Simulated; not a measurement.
# The substitutional impurity Bi_C in Be2C (Fm-3m) at charge −1, part 2 of 2

Aim: the structure, spin and electronic states of Bi_C in Be2C (Fm-3m) with charge −1. The model is a cell of 36 host atoms with 1 C taken out and 1 Bi put in.

Plane-wave PAW DFT, LDA; relaxation and single points of a defect supercell at fixed charge in a uniform background.

So far: Set-up; Relaxing the atoms, LDA.

**2. Relaxing the atoms, LDA (continued)**

Level of this step: plane-wave PAW DFT, LDA; relaxation of all atoms of a defect supercell at fixed charge in a uniform background; PAW set soft_1.

Relaxation path:

| step | energy less that of the first step (eV) | largest force component (eV/Å) |
| --- | --- | --- |
| 1 | 0.0000 | 6.5612 |
| 2 | -9.8011 | 2.5040 |
| 3 | -12.1052 | 0.4484 |
| 4 | -12.1842 | 0.3942 |
| 5 | -12.2905 | 0.1083 |
| 6 | -12.2954 | 0.0500 |
| 7 | -12.2977 | 0.0303 |
| 8 | -12.2983 | 0.0160 |

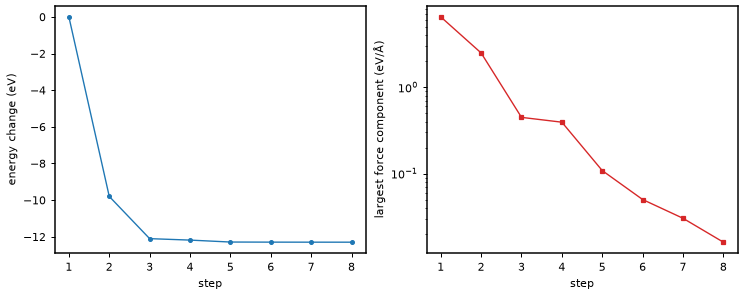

Energy and largest force along the relaxation.

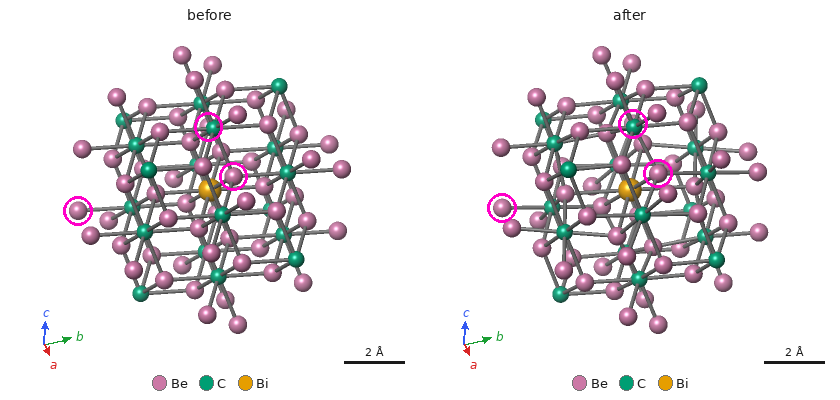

Before and after: the atoms that start within 5 Å of the centre. Be35, which moves most, is ringed if it is among them.

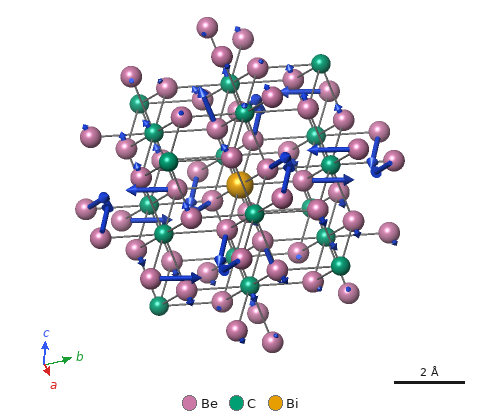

Displacements in the relaxation from the typed sites near the centre, exaggerated, the mean shift taken out; the longest in the cell stands for 0.37 Å.

The atoms that moved most (Å, from the sites as typed, ahead of the random displacement, the mean shift of all atoms taken out):

| atom | dx | dy | dz | length |
| --- | --- | --- | --- | --- |
| Be35 | 0.217 | 0.216 | 0.208 | 0.370 |
| Be4 | -0.214 | -0.214 | -0.204 | 0.365 |
| Be26 | -0.192 | 0.206 | -0.215 | 0.355 |
| Be17 | 0.206 | -0.192 | -0.215 | 0.355 |
| Be13 | 0.190 | -0.205 | 0.214 | 0.352 |
| Be22 | -0.205 | 0.190 | 0.214 | 0.352 |
| Be7 | 0.185 | 0.185 | -0.195 | 0.327 |
| Be32 | -0.184 | -0.184 | 0.193 | 0.324 |

The relaxed structure:

```xyz
36
Lattice="0.0000 4.2677 4.2677 4.2677 0.0000 4.2677 6.4016 6.4016 0.0000" Properties=species:S:1:pos:R:3 pbc="T T T"
Be    3.1753    3.1821    3.2374
Be    1.0712    1.0780    1.0295
C     0.0070    0.0139   -0.0116
Be    5.1187    5.1255    2.9948
Be    3.1511    3.1579    1.1039
C     2.1232    2.1300    0.0069
Be    7.6522    7.6590    3.0035
Be    5.3794    5.3863    1.0086
C     4.2658    4.2726   -0.0011
Be    5.3205    3.1837    5.3279
Be    3.2213    1.0843    3.2030
C     2.1791    0.0291    2.0704
Be    7.6573    5.1345    5.5464
Be    5.3061    3.1580    3.2503
C     4.2192    2.1152    2.1925
Be    9.6490    7.5009    5.2805
Be    7.6732    5.1476    2.9835
C     6.3990    4.2725    2.1324
Be    3.1770    5.3273    5.3279
Be    1.0775    3.2281    3.2030
C     0.0224    2.1859    2.0704
Be    5.1277    7.6641    5.5463
Be    3.1512    5.3130    3.2502
C     2.1084    4.2260    2.1925
Be    7.4941    9.6557    5.2805
Be    5.1408    7.6801    2.9834
C     4.2658    6.4058    2.1324
Be    5.3266    5.3335    7.5006
Be    3.2229    3.2297    5.2936
C     2.1634    2.1702    4.2607
Be    7.4201    7.4269    7.5235
Be    5.1489    5.1557    5.5256
C     4.2351    4.2419    4.2698
Be    9.6490    9.6558    7.4274
Be    7.6835    7.6902    5.5401
Bi    6.4013    6.4081    4.2652
```

The largest force component ends at 0.0160 eV/Å, within the tolerance of 0.02 eV/Å. The energy fell by 12.30 eV, counted from the randomly displaced start.

Neighbours of Bi36 at the end:

| atom | distance (Å) |
| --- | --- |
| Be7 | 2.173 |
| Be32 | 2.174 |
| Be22 | 2.200 |
| Be13 | 2.200 |
| Be17 | 2.202 |
| Be26 | 2.202 |
| Be4 | 2.215 |
| Be35 | 2.216 |

**3. Single point on the relaxed structure**

This run also reports how far each state near the gap is spread, and the spin density at the nuclei.

Input file qm1_M2.point/input.yaml:

```yaml
crystal:
  checkpoint: "../qm1_M2.relax.run"
  host: checkpoint
total_charge: -1
basis:
  ecutwfc: 420
  xc_grid: 2
hamiltonian:
  xc: lda
  pseudopotentials: { kind: paw, paw: { folder: soft_1 }, xc_functional: pbe }
kpoints:
  mp_grid: { grid: [2, 2, 2], shift: [0.5, 0.5, 0.5] }
magnetization:
  spin_polarized: true
  initial_magnetization: 2
  spin_locking: { lock_magnetization: hard }
scf:
  occupations: { method: fixed }
  max_iter: 80
output:
  forces: true
  eigenvalues: true
  charged_corrections:
    epsilon: 6.91
    static_epsilon: 13.69
    defect_position: [0.5, 0.5, 0.666667]
  eigenstates: { localisation: true }
  populations: true
  efg: {}
checkpoint:
  write: "../qm1_M2.point.run"
  compress: false
  write_wavefunctions: false
  write_every: 100000
```

Run with:

```sh
> dft run input.yaml --threads 4 --pin off --max-ram 15073MiB --backend cpu --events-out ev --progress --plain --runs-dir out
```

Numbers of over 12 decimals in the logs are rounded to 6 here.

Output:

```text
[...]
Warning: at least one further symmetry operation maps every atom of the structure, as the run holds it, onto an atom to within 2.88e-5 (fractional), and is not used: no operation is sought that the atoms, as the run holds them, miss by more than 2.00e-5, [...]
crystal.checkpoint: the structure is that of <dir>, a `relax` run, at its step 8: its result, under lda at a charge of -1 e; 36 atoms read, 0 with a starting moment; no density is read with it (checkpoint.read); crystal.structure_sha256 for this input is
Bi: output.efg is read without spin–orbit coupling, which moves field gradients at and beside such atoms by some per cent and up to a factor of two; PAW files take it under magnetization.noncollinear and magnetization.spin_orbit
[...]
Crystal: 36 atoms, lattice volume = 233.190 Å³
Basis set: ecut = 420 eV, 4543 PW (Γ), exchange–correlation on 90×90×128 points (8 copies of the dense FFT grid, shifted against one another)
Bands: 91, of which v1, the nominal top of the filled ones, is band 54 counted from 1 (53 counted from 0)
Symmetry: 1 space group operations
[...]
k-points: 4 of 8 (time reversal used)
[...]
Starting moments: Σ|m| = 2 μB on 36 of 36 sites
[...]
SCF iter   1: F=—  HF=-16870.081593 eV  |F-HF|=—  |Δ(HF+E_count)|=         —  Δρ=4.78e-2 (↑4.64e-2 ↓4.78e-2)  dr2=2.72e1  dr2_m=4.58e-2  M=2.000 μB ∫|m|=2.000 μB  β_m=0.30  ethr=3.10e-3  ⟨swp⟩=5.8  Hψ=3382  notcnv=0  defer=260
[...]
SCF iter   9: F=-16861.566816 eV  HF=-16861.566816 eV  |F-HF|=3.16e-9  |Δ(HF+E_count)|=   2.12e-8  Δρ=7.66e-7 (↑7.66e-7 ↓7.59e-7)  dr2=5.43e-9  dr2_m=3.00e-11  M=2.000 μB ∫|m|=2.000 μB  ethr=6.85e-11  ⟨swp⟩=3.0  Hψ=1562  notcnv=0
SCF 1 converged in 9 iterations: F = -16861.566816 eV  dr2 = 5.43e-9
[...]
SCF converged after 9 iterations
[...]
Magnetization: 2.0000 μB (55.0000 up, 53.0000 down)
Absolute magnetization: 2.0000 μB (∫|ρ↑−ρ↓|, with the PAW one-centre terms)
[...]
Per-site moments (μB) at R_I (Å): [(0.00695667, 0.725677), (0.00879283, 0.744697), (0.028440, 0.733191), [... 33 left out ...]
Free energy (F): -16861.566816 eV
[...]
Internal energy: -16861.566816 eV  (E = F + TS)
E sigma→0 (E₀):  -16861.566816 eV
Fermi energy:    13.834441 (↑ 14.693823, ↓ 12.266940) eV
[...]
--- Forces (eV/Å), atoms counted from 1 ---
  atom   1  Be     0.00849478     0.00846599    -0.00105478
  atom   2  Be    -0.00275859    -0.00360413     0.00333220
  [... 1 atom left out ...]
  atom   4  Be     0.00226458     0.00223376    -0.00556308
  [... 2 atoms left out ...]
  atom   7  Be     0.01012344     0.00959324    -0.01237397
  [... 1 atom left out ...]
  atom   9  C      0.00015242     0.00031978     0.00009469
  [... 3 atoms left out ...]
  atom  13  Be     0.00204529    -0.01557464     0.00431621
  [... 3 atoms left out ...]
  atom  17  Be     0.01594750    -0.00226646    -0.00332501
  [... 4 atoms left out ...]
  atom  22  Be    -0.01601075     0.00197128     0.00472456
  [... 3 atoms left out ...]
  atom  26  Be    -0.00232372     0.01482353    -0.00283047
  [... 5 atoms left out ...]
  atom  32  Be    -0.01129965    -0.01025364     0.01324000
  [... 2 atoms left out ...]
  atom  35  Be    -0.00267424    -0.00263580     0.00569319
  atom  36  Bi     0.00002903     0.00035895     0.00098312
  max |Σ_I F_I| component: 1.13e-6 eV/Å
--- PAW observables at the nuclei: V_zz in 10²¹ V/m², potentials from the cell's mean, atoms counted from 1 ---
  [... 6 lines on atoms farther from the defect left out ...]
  atom   4  Be V_zz =    +0.280580   η = 0.2050   by run symmetry: allowed
            electrostatic potential = -247.866730 V   contact ρ = 232.586719 e/Å³   contact ρ_s (e/Å³): all electrons +0.097517, valence +0.110438
  [... 4 lines on atoms farther from the defect left out ...]
  atom   7  Be V_zz =    +0.234004   η = 0.1672   by run symmetry: allowed
[...]
atom   9  C  V_zz =    -2.488465   η = 0.2435   by run symmetry: allowed
[...]
atom  13  Be V_zz =    +0.177916   η = 0.7693   by run symmetry: allowed
[...]
atom  17  Be V_zz =    +0.174679   η = 0.7663   by run symmetry: allowed
[...]
atom  22  Be V_zz =    +0.177961   η = 0.7694   by run symmetry: allowed
[...]
atom  26  Be V_zz =    +0.174777   η = 0.7648   by run symmetry: allowed
[...]
atom  32  Be V_zz =    +0.230845   η = 0.1637   by run symmetry: allowed
[...]
atom  35  Be V_zz =    +0.276376   η = 0.2040   by run symmetry: allowed
[...]
atom  36  Bi V_zz =   -22.811341   η = 0.5037   by run symmetry: allowed
[...]
--- Charged-cell corrections in eV (Makov–Payne, q = -1.000 e, ε = 6.910 of the electrons, 13.690 with the ions) ---
[...]
E_corr1          = +0.471818  (monopole, q²α_M/2εL)
  F Makov-Payne    = n/a  (the rows are of the electrons' constant alone; dft place-levels tells what screens the charge)
[...]
--- Band table (eV; the first three rows and the last of 8) ---
[...]
[... further k-points left out ...]
--- Löwdin populations: 36 sites ---
  site symbol       q [e]    m [muB]
     0     Be      0.5260     0.0027
     1     Be      0.5448     0.0038
  [... 1 atom left out ...]
     3     Be      0.5522     0.0338
  [... 2 atoms left out ...]
     6     Be      0.5346     0.0089
  [... 1 atom left out ...]
     8      C      6.2800     0.0377
  [... 3 atoms left out ...]
    12     Be      0.5516     0.0321
  [... 3 atoms left out ...]
    16     Be      0.5526     0.0328
  [... 4 atoms left out ...]
    21     Be      0.5516     0.0321
  [... 3 atoms left out ...]
    25     Be      0.5526     0.0328
  [... 5 atoms left out ...]
    31     Be      0.5344     0.0089
  [... 2 atoms left out ...]
    34     Be      0.5537     0.0346
    35     Bi     16.9345     0.0257
  spilling = 0.080670 (of n_electrons = 108.000000)
```

The job ended after 12 s (4 threads of Arm Neoverse V2, shared host; peak memory 0.83 GiB; 44 s of CPU time).

Reading the cycles: dr2 is the Hartree energy of the density residual (eV), the measure of convergence; HF is the Harris–Foulkes estimate of the energy, which meets the free energy F at convergence.

From eigenstates.tsv, first k-point; energies on the run's zero. The participation number counts the atoms that a state is spread over, of 36; bands count from 0.

| spin | band | energy (eV) | occupation | participation | largest share on | share |
| --- | --- | --- | --- | --- | --- | --- |
| down | 47 | 9.239 | 1.00 | 20.3 | C30 | 0.10 |
| down | 48 | 9.371 | 1.00 | 22.9 | C3 | 0.09 |
| down | 49 | 9.852 | 1.00 | 18.7 | C30 | 0.08 |
| down | 50 | 10.943 | 1.00 | 14.1 | Bi36 | 0.17 |
| down | 51 | 11.319 | 1.00 | 21.8 | Bi36 | 0.09 |
| down | 52 | 12.091 | 1.00 | 9.7 | Bi36 | 0.20 |
| down | 53 | 12.975 | 0.00 | 34.9 | Bi36 | 0.04 |
| down | 54 | 14.311 | 0.00 | 31.6 | C9 | 0.05 |
| down | 55 | 14.820 | 0.00 | 30.3 | Be11 | 0.04 |
| down | 56 | 14.834 | 0.00 | 31.4 | Be35 | 0.05 |
| down | 57 | 15.078 | 0.00 | 30.1 | Be35 | 0.06 |
| up | 49 | 9.772 | 1.00 | 18.7 | C33 | 0.08 |
| up | 50 | 10.838 | 1.00 | 14.4 | Bi36 | 0.16 |
| up | 51 | 11.233 | 1.00 | 22.0 | Bi36 | 0.09 |
| up | 52 | 11.997 | 1.00 | 9.8 | Bi36 | 0.20 |
| up | 53 | 12.762 | 1.00 | 34.2 | Bi36 | 0.05 |
| up | 54 | 14.079 | 1.00 | 31.8 | C9 | 0.05 |
| up | 55 | 14.647 | 0.00 | 31.5 | Be35 | 0.06 |
| up | 56 | 14.691 | 0.00 | 30.3 | Be11 | 0.04 |
| up | 57 | 14.934 | 0.00 | 30.2 | Be8 | 0.06 |
| up | 58 | 15.207 | 0.00 | 28.6 | Be5 | 0.07 |
| up | 59 | 15.285 | 0.00 | 27.5 | Be8 | 0.06 |

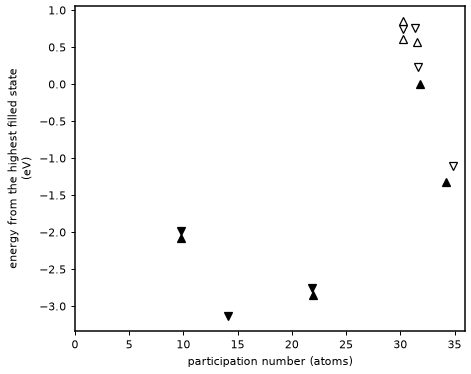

States next to the filling edge at the first k-point: energy against spread. Filled marks are occupied, open marks empty; triangles up and down are the spins.

Under LDA at the first k-point of a 2×2×2 shifted mesh, the highest filled state is spin up, spread over 32 of 36 atoms, and the lowest empty one, 1.10 eV below it, is spin down, spread over 35 of 36 atoms.

Valence electrons by atom (Löwdin), nearest atoms first, with the excess over far atoms of the same element, which can also hold differences between inequivalent host sites (the log counts sites from 0):

| atom | distance from the centre (Å) | electrons | excess |
| --- | --- | --- | --- |
| Bi36 | 0.01 | 16.934 | - |
| Be32 | 2.17 | 0.534 | -0.011 |
| Be7 | 2.18 | 0.535 | -0.011 |
| Be13 | 2.19 | 0.552 | 0.006 |
| Be17 | 2.20 | 0.553 | 0.007 |
| Be22 | 2.20 | 0.552 | 0.006 |
| Be26 | 2.21 | 0.553 | 0.007 |
| Be4 | 2.21 | 0.552 | 0.006 |

The atoms' spheres hold 0.69 of the 2 μB, none over 0.04 μB.

Contact couplings A = (2/3) μ0 ge μB gN μN ρs / (2S h), for each element's most abundant magnetic isotope:

| atom | isotope | distance from the centre (Å) | contact spin density (e/Å³) | A (MHz) |
| --- | --- | --- | --- | --- |
| Bi36 | 209Bi | 0.01 | 19.8 | 1071.4 |
| C27 | 13C | 3.02 | 1.08 | 89.9 |
| C18 | 13C | 3.02 | 1.08 | 89.9 |
| C9 | 13C | 3.01 | 1.00 | 83.7 |
| C6 | 13C | 4.27 | 0.715 | 59.5 |
| C3 | 13C | 4.27 | 0.710 | 59.2 |
| C30 | 13C | 3.06 | 0.659 | 54.9 |
| C24 | 13C | 3.09 | 0.652 | 54.3 |
| C15 | 13C | 3.09 | 0.652 | 54.3 |
| C12 | 13C | 3.09 | 0.651 | 54.2 |

**4. Single point on the relaxed structure**

qm1_M2.s4/input.yaml, as its differences from qm1_M2.point/input.yaml of step 3:

```diff
@@ -19,2 +19,3 @@
   max_iter: 80
+  eigensolver: { kind: davidson }
 output:
@@ -26,7 +27,4 @@
     defect_position: [0.5, 0.5, 0.666667]
-  eigenstates: { localisation: true }
-  populations: true
-  efg: {}
 checkpoint:
-  write: "../qm1_M2.point.run"
+  write: "../qm1_M2.s4.run"
   compress: false
```

Output:

```text
[...]
davidson cushion auto → on  (no smearing: the cushion is to keep the highest requested band from converging to the state above it; pin scf.eigensolver.cushion to override)
Crystal: 36 atoms, lattice volume = 233.190 Å³
Basis set: ecut = 420 eV, 4543 PW (Γ), exchange–correlation on 90×90×128 points (8 copies of the dense FFT grid, shifted against one another)
Bands: 91, of which v1, the nominal top of the filled ones, is band 54 counted from 1 (53 counted from 0)
Symmetry: 1 space group operations
[...]
k-points: 4 of 8 (time reversal used)
[...]
Starting moments: Σ|m| = 2 μB on 36 of 36 sites
[...]
iter 1 solved again at ethr=2.52e-2 eV; its pass at ethr=1.00e-1 eV (dr2=2.72e1 eV) is discarded
[...]
[... 1 atom left out ...]
  atom   4  Be     0.00227254     0.00224253    -0.00555368
  [... 2 atoms left out ...]
  atom   7  Be     0.01012568     0.00959080    -0.01236733
  [... 1 atom left out ...]
  atom   9  C      0.00015232     0.00032001     0.00009443
  [... 3 atoms left out ...]
  atom  13  Be     0.00203700    -0.01555721     0.00431102
  [... 3 atoms left out ...]
  atom  17  Be     0.01593213    -0.00225717    -0.00332059
  [... 4 atoms left out ...]
  atom  22  Be    -0.01599490     0.00196186     0.00472010
  [... 3 atoms left out ...]
  atom  26  Be    -0.00231679     0.01480717    -0.00282603
  [... 5 atoms left out ...]
  atom  32  Be    -0.01130108    -0.01025176     0.01323484
  [... 2 atoms left out ...]
  atom  35  Be    -0.00268143    -0.00264408     0.00568395
  atom  36  Bi     0.00002873     0.00035983     0.00098418
  max |Σ_I F_I| component: 3.70e-7 eV/Å
[...]
E_corr1          = +0.471818  (monopole, q²α_M/2εL)
[...]
--- Band table (eV; the first three rows and the last of 8) ---
[...]
[... further k-points left out ...]
[key lines of the parts left out:]
SCF converged after 9 iterations
Magnetization: 2.0000 μB (55.0000 up, 53.0000 down)
Free energy (F): -16861.566816 eV
Fermi energy:    13.834440 (↑ 14.693822, ↓ 12.266939) eV
```

Run time: 11 s. Hardware: 4 threads; peak memory 0.76 GiB.

The atoms' spheres hold 0.69 of the 2 μB, none over 0.04 μB.

**5. Single point**

qm1_M2.s5/input.yaml, as its differences from qm1_M2.s4/input.yaml of step 4:

```diff
@@ -19,3 +19,3 @@
   max_iter: 80
-  eigensolver: { kind: davidson }
+  mixing: { algorithm: broyden }
 output:
@@ -28,3 +28,3 @@
 checkpoint:
-  write: "../qm1_M2.s4.run"
+  write: "../qm1_M2.s5.run"
   compress: false
```

Output:

```text
[...]
Warning: This run holds its total moment fixed (magnetization.spin_locking.lock_magnetization: hard) and mixes its density by anderson or broyden (scf.mixing.algorithm, typed or taken by auto). [...]
[...]
Crystal: 36 atoms, lattice volume = 233.190 Å³
Basis set: ecut = 420 eV, 4543 PW (Γ), exchange–correlation on 90×90×128 points (8 copies of the dense FFT grid, shifted against one another)
Bands: 91, of which v1, the nominal top of the filled ones, is band 54 counted from 1 (53 counted from 0)
Symmetry: 1 space group operations
[...]
k-points: 4 of 8 (time reversal used)
[...]
Starting moments: Σ|m| = 2 μB on 36 of 36 sites
[...]
[... 1 atom left out ...]
  atom   4  Be     0.00227522     0.00224692    -0.00556683
  [... 2 atoms left out ...]
  atom   7  Be     0.01011882     0.00958874    -0.01238365
  [... 1 atom left out ...]
  atom   9  C      0.00015212     0.00032015     0.00009523
  [... 3 atoms left out ...]
  atom  13  Be     0.00204228    -0.01557811     0.00430248
  [... 3 atoms left out ...]
  atom  17  Be     0.01595192    -0.00226407    -0.00331057
  [... 4 atoms left out ...]
  atom  22  Be    -0.01601511     0.00196788     0.00470992
  [... 3 atoms left out ...]
  atom  26  Be    -0.00232169     0.01482730    -0.00281727
  [... 5 atoms left out ...]
  atom  32  Be    -0.01129481    -0.01024888     0.01324985
  [... 2 atoms left out ...]
  atom  35  Be    -0.00268437    -0.00264818     0.00569795
  atom  36  Bi     0.00002871     0.00035932     0.00098331
  max |Σ_I F_I| component: 6.40e-7 eV/Å
[...]
E_corr1          = +0.471818  (monopole, q²α_M/2εL)
[...]
--- Band table (eV; the first three rows and the last of 8) ---
[...]
[... further k-points left out ...]
[key lines of the parts left out:]
SCF converged after 13 iterations
Magnetization: 2.0000 μB (55.0000 up, 53.0000 down)
Free energy (F): -16861.566816 eV
Fermi energy:    13.834444 (↑ 14.693827, ↓ 12.266930) eV
```

The job ended after 9.9 s (4 threads; peak memory 0.75 GiB; 37 s of CPU time).

The atoms' spheres hold 0.69 of the 2 μB, none over 0.04 μB.

**6. A series in threads**

qm1_M2.s0/input.yaml, as its differences from qm1_M2.s5/input.yaml of step 5:

```diff
@@ -19,3 +19,2 @@
   max_iter: 80
-  mixing: { algorithm: broyden }
 output:
@@ -28,3 +27,3 @@
 checkpoint:
-  write: "../qm1_M2.s5.run"
+  write: "../qm1_M2.s0.run"
   compress: false
```

Single points on the same structure, on Arm Neoverse V2, shared host:

| setting | threads | energy less the last (eV) | largest force (eV/Å) | SCF cycles | time | peak memory (GiB) |
| --- | --- | --- | --- | --- | --- | --- |
| 1 | 1 | 0.0000 | 0.016 | 9 | 32 s | 0.59 |
| 2 | 2 | 0.0000 | 0.016 | 9 | 17 s | 0.61 |
| 4 | 4 | 0.0000 | 0.016 | 9 | 9 s | 0.77 |
| 8 | 4 | 0.0000 | 0.016 | 9 | 8.9 s | 0.76 |

**7. Results**

```json
{
 "charge": "−1",
 "total moment": "2.00 μB, locked in the input",
 "energy over the lowest state of this charge, uncorrected": "0.76 eV",
 "energy gained in the first finished relaxation of this state as set up": "12.30 eV, from the randomly displaced start",
 "largest displacement from the ideal sites": "0.37 Å",
 "neighbours of Bi36": "Be 2.17, Be 2.17, Be 2.20, Be 2.20, Be 2.20, Be 2.20, Be 2.21, Be 2.22 Å",
 "move of Bi36 off its site": "0.00 Å",
 "highest filled state at the first k-point": "spin up, spread over 32 of 36 atoms",
 "lowest empty state at the first k-point": "1.10 eV below it, spin down, spread over 35 of 36 atoms",
 "largest contact hyperfine coupling": "1071 MHz (209Bi, Bi36)"
}
```

**Reading.** At charge −1 the cell relaxes by 12.30 eV from its start (a figure that depends in part on that start) in its first finished relaxation; after the last one (LDA) atoms stand up to 0.37 Å from the ideal sites; at the first k-point the highest filled state is spread over 32 of 36 atoms and the lowest empty one lies 1.10 eV below it. Another run of this charge, with another spin or start, lies 0.76 eV lower under LDA at a 2×2×2 shifted mesh, so this is not the ground state. The energy fell by 12.298 eV from the randomly displaced start; against the sites as typed, Be35 ends farthest off, by 0.37 Å, once the mean shift is taken out. Keep in mind: the images are only 6.0 Å apart; LDA makes the gap too small and tends to spread out bound carriers; spin–orbit coupling, which can matter with heavy atoms, is left out.

[Logs are printed without paths, hosts, clocks, repeated set-up lines and the standing remarks that a program may print on its own settings, such as how far it seeks lower states.]

[Hosts, paths, dates, database ids (printed as entryN), source tags and the programs' standing remarks are cut or masked in the printed files.]

[A defect's name tells the site on which it was built; relaxed atoms can leave that site.]

[For some hosts the program warned that the k-mesh of the response run may be too coarse for force constants and the static dielectric constant; such warnings are not shown here.]
